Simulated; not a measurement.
**Run report: Ti$_{2}$O, single-point calculation**

- system: Ti$_{2}$O (P-3m1, 3 atoms in the cell)
- method: DFT, r2SCAN, plane waves, PAW, no spin polarisation

The structure derives from an entry of the Crystallography Open Database. Figures and captions count atoms from 1; the log counts them from 0 in places.

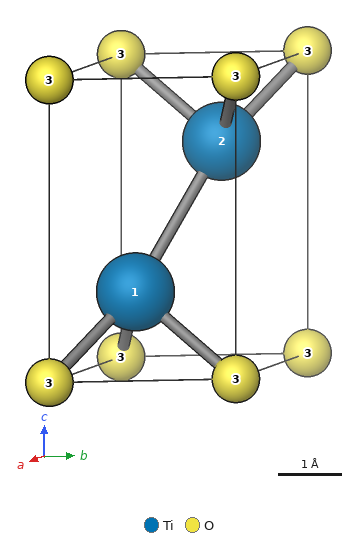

Figure 1. The input geometry (ball-and-stick view of the cell of the calculation, seen slightly off an axis; atoms are numbered from 1 in the order of the input).

### Input
```yaml
crystal:
  lattice:
    - [3.0120131717, 0.0, 0.0]
    - [-1.5060065858, 2.6084799233, 0.0]
    - [0.0, 0.0, 4.8996493392]
  atoms:
    - { symbol: Ti, position: [0.6666666667, 0.3333333333, 0.2673890422] }
    - { symbol: Ti, position: [0.3333333333, 0.6666666667, 0.7326109578] }
    - { symbol: O, position: [0.0, 0.0, 0.0] }
basis:
  ecutwfc: "450 eV"
kpoints:
  mp_grid: { grid: [18, 18, 10] }
hamiltonian:
  xc: r2scan
scf:
  occupations: { method: gaussian, width: 0.1 }
output:
  forces: true
  eigenvalues: true
  stress: true
```

Hardware: 1 thread of Intel Xeon @ 2.50GHz (Skylake/Cascade Lake), 192 GiB of memory available, shared host.

Launch command:
```bash
dft run input.yaml --threads 1 --pin off --max-ram 2560MiB --backend cpu --events-out ev --progress --plain --runs-dir out
```

### What the program printed
```
Warning: basis.ecutwfc = 450 eV is below the records' recommended 500 eV, and the density's cutoff is lower with it unless basis.ecutrho_ratio is high enough to keep the records' density cutoff: compare with a run at a higher cutoff
Engine: dft, x86_64-unknown-linux-gnu
Pseudopotentials: kind: paw
Pseudopotential: Ti, paw, valence charge 12, recommended cutoff 500 eV (meta_gga), Ti.paw
Pseudopotential: O, paw, valence charge 6, recommended cutoff 500 eV (meta_gga), O.paw
Functional definition: r2SCAN
  parameter k0 = 0.174
  parameter k1 = 0.065
  parameter a1 = 4.9479
  exchange = r2scan_x(k0 = k0, k1 = k1, a1 = a1)
  correlation = r2scan_c
Crystal: 3 atoms, lattice volume = 38.495 Å³
Basis set: ecut = 450 eV, 833 PW (Γ), exchange–correlation on 96×96×144 points (64 copies of the dense FFT grid, shifted against one another)
Bands: 19, of which v1, the nominal top of the filled ones, is band 15 counted from 1 (14 counted from 0)
Symmetry: 12 space group operations
Space group: P-3m1 (ITA 164), of the structure as read, at distance tolerance 3.4e-5 Å
k-points: 330 of 3240
Non-local potential: Ti, projectors of the file, l = 0: 3, l = 1: 2, l = 2: 3, l = 3: 1
Non-local potential: O, projectors of the file, l = 0: 2, l = 1: 2, l = 2: 1
PAW form: soft (Blöchl's): semilocal exchange-correlation on the pseudo side does not see the compensation charge
PAW frozen core: Ti, regenerated for the run's functional (the file was generated under x = pbe(κ = 0.804, μ = 0.2195149727645171), c = pbe(β = 0.06672455060314922))
PAW frozen core: O, regenerated for the run's functional (the file was generated under x = pbe(κ = 0.804, μ = 0.2195149727645171), c = pbe(β = 0.06672455060314922))
PAW one-centre angular grid: Ti, 590 points (default); XC on 160 Gauss nodes
PAW one-centre angular grid: O, 302 points (default); XC on 160 Gauss nodes
Initial density: superposition of atomic densities (neutral atoms: chi_scale 0, normalization atom), corrected by the library's trained network
Initial wavefunctions: pseudopotential atomic-orbital guess
Functional: x = r2scan, c = r2scan; τ floored in thin density (d = 2e-4 eV/Å³)
SCF iter   1: F=—  HF=-5580.528457 eV  |F-HF|=—  |Δ(HF+E_count)|=         —  Δρ=1.93e-2  dr2=1.46e-1  dr2_τ=9.22e-2  ethr=1.77e-3  ⟨swp⟩=4.2  Hψ=23489  notcnv=0
preconditioner: auto → Kerker (q_TF=auto, 2.617 Å⁻¹)  [metal: Δε(μ)=0.005 eV  Ē_g=5.991 eV  σ=0.100 eV  W_gap=0.03  n_scr=10 (ndim 8)  ℏωp=20.7 eV  f_vac=0.000  D(μ)=1.06/eV (n_scr^D=2)]
SCF iter   2: F=—  HF=-5580.620530 eV  |F-HF|=—  |Δ(HF+E_count)|=   9.21e-2  Δρ=7.47e-3  dr2=2.29e-2  dr2_τ=2.40e-3  ethr=4.88e-4  ⟨swp⟩=2.0  Hψ=12540  notcnv=0
SCF iter   3: F=—  HF=-5580.620957 eV  |F-HF|=—  |Δ(HF+E_count)|=   4.27e-4  Δρ=3.76e-3  dr2=7.33e-3  dr2_τ=2.78e-4  ethr=7.62e-5  ⟨swp⟩=2.0  Hψ=7428  notcnv=0
SCF iter   4: F=—  HF=-5580.621173 eV  |F-HF|=—  |Δ(HF+E_count)|=   2.16e-4  Δρ=1.10e-3  dr2=7.47e-4  dr2_τ=3.02e-5  ethr=2.44e-5  ⟨swp⟩=2.1  Hψ=7523  notcnv=0
SCF iter   5: F=—  HF=-5580.621136 eV  |F-HF|=—  |Δ(HF+E_count)|=   3.73e-5  Δρ=9.27e-4  dr2=3.64e-4  dr2_τ=3.59e-5  ethr=2.49e-6  ⟨swp⟩=2.0  Hψ=8584  notcnv=0
SCF iter   6: F=—  HF=-5580.621065 eV  |F-HF|=—  |Δ(HF+E_count)|=   7.12e-5  Δρ=2.58e-4  dr2=3.29e-5  dr2_τ=9.17e-7  ethr=1.21e-6  ⟨swp⟩=2.0  Hψ=7661  notcnv=0
SCF iter   7: F=—  HF=-5580.621066 eV  |F-HF|=—  |Δ(HF+E_count)|=   1.08e-6  Δρ=7.97e-5  dr2=2.13e-6  dr2_τ=1.53e-7  ethr=1.10e-7  ⟨swp⟩=2.0  Hψ=8531  notcnv=0
SCF iter   8: F=-5580.621066 eV  HF=-5580.621066 eV  |F-HF|=2.42e-9  |Δ(HF+E_count)|=   8.70e-8  Δρ=1.31e-5  dr2=5.82e-8  dr2_τ=2.25e-9  ethr=3.33e-10  ⟨swp⟩=3.1  Hψ=22424  notcnv=0
SCF 1 converged in 8 iterations: F = -5580.621066 eV  dr2 = 5.82e-8
  greatest PAW one-centre occupation: 1.001 electrons in one spin orbital (limit 2), on the Ti atom at site 1 (counted from 0), in its partial waves of l = 1
```

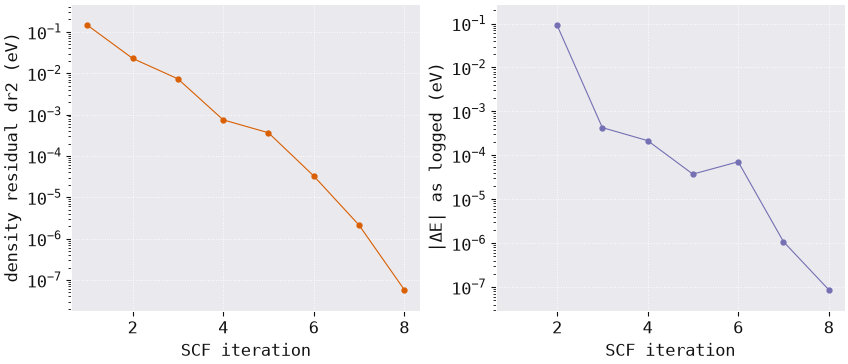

Figure 2. Convergence of the self-consistent field: density residual dr2 and size of the energy change against the SCF iteration. The residual falls at every step.

```
SCF converged after 8 iterations
Free energy (F): -5580.621066 eV
Harris-Foulkes:  -5580.621066 eV  (|F-HF|=2.42e-9)
Internal energy: -5580.615771 eV  (E = F + TS)
E sigma→0 (E₀):  -5580.618418 eV
Entropy (-TS):   -0.005295 eV (-1.765 meV/atom)
Fermi energy:    14.487747 eV
--- Per-component energies (eV) ---
  E_band       = -319.804207
  E_kinetic    = 720.577244
  E_local      = -1825.759013  (includes V_loc(G=0)·N_el)
  E_nonlocal   = 61.122593
  E_hartree    = 733.615657
  E_xc         = -260.079198
  E_vxc        = -372.041558  (∫ρ·V_xc dr)
  E_paw        = -2272.651758  (= ΣΔE_a)
  E_vpaw       = -395.722640  (= ΣTr[D̂ρ^β])
  E_aug_tail   = 0.002290  (compensation charges beyond the density's cutoff)
  E_vtau       = 24.788256  (kinetic-family band-sum trace: ∫τ·v_τ [+ j·A + Jᵃ·Aᵃ] dr)
  E_ewald      = -2736.904730
  E_core_change = -0.538855  (= ΣΔE_core)
  E_smearing   = -0.005295  (= −TS)
  E_closure    = 0.000000  (closes the sum)
  Σ components = -5580.621066   (vs F -5580.621066, Δ=0.00e0)
--- Forces (eV/Å), atoms counted from 1 ---
  atom   1  Ti    -0.00000000     0.00000000     0.00118909
  atom   2  Ti     0.00000000     0.00000000    -0.00118909
  atom   3  O      0.00000000     0.00000000     0.00000000
  max |Σ_I F_I| component: 2.31e-18 eV/Å
--- Stress (GPa, compression-positive) ---
      -10.191543      -0.000000      -0.000000
       -0.000000     -10.191543      -0.000000
        0.000000      -0.000000     -10.195913
  P = ⅓ Tr σ = -10.1930 GPa (-101.930 kbar)
--- Band table (eV; the first three rows and the last of 330) ---
  k-point 0: bands = ["-45.3259", "-45.2261", "-20.8390", "-20.2946", "-20.2946", "-20.2310", "-20.2239", "-20.2239", "-7.7801", "6.6854", "8.2927", "8.2927", "10.3166", "14.1600", "14.6706", "15.0282", "15.0282", "15.5295", "15.5295"]
  k-point 1: bands = ["-45.3239", "-45.2281", "-20.8251", "-20.2935", "-20.2935", "-20.2463", "-20.2250", "-20.2250", "-7.7760", "6.6338", "8.2872", "8.2872", "10.4457", "14.0047", "14.8204", "15.0032", "15.0032", "15.4838", "15.4838"]
  k-point 2: bands = ["-45.3183", "-45.2338", "-20.7847", "-20.2905", "-20.2905", "-20.2905", "-20.2279", "-20.2279", "-7.7652", "6.5085", "8.2730", "8.2730", "10.7983", "13.7195", "14.9042", "14.9042", "15.0758", "15.5839", "15.5839"]
  k-point 329: bands = ["-45.2122", "-45.2122", "-20.6528", "-20.6528", "-20.5709", "-20.5567", "-20.3081", "-20.3081", "-7.3199", "6.7371", "6.7371", "7.4376", "13.0881", "13.5118", "13.5118", "15.6191", "15.6191", "15.8726", "17.0974"]
```

### Summary

| quantity | value |
| --- | --- |
| outcome | converged |
| space group (tolerance 0.01 Å) | P-3m1 (164) |
| electrons treated | 30 |
| free energy | −5580.6211 eV |
| Fermi energy | 14.488 eV |
| gap on the k-point mesh | none (metallic) |
| pressure | −10.19 GPa |
| largest force (length of the vector) | 0.001 eV/Å |
| wall time | 35 s |
| peak memory | 0.63 GiB |

Settings chosen away from the usual ones: basis.ecutwfc set to 450 eV (from 500). These settings are looser than, or depart from, a standard set-up, so the numbers are not reference values for this system. Warnings of the run: the cutoff is below the recommended one.
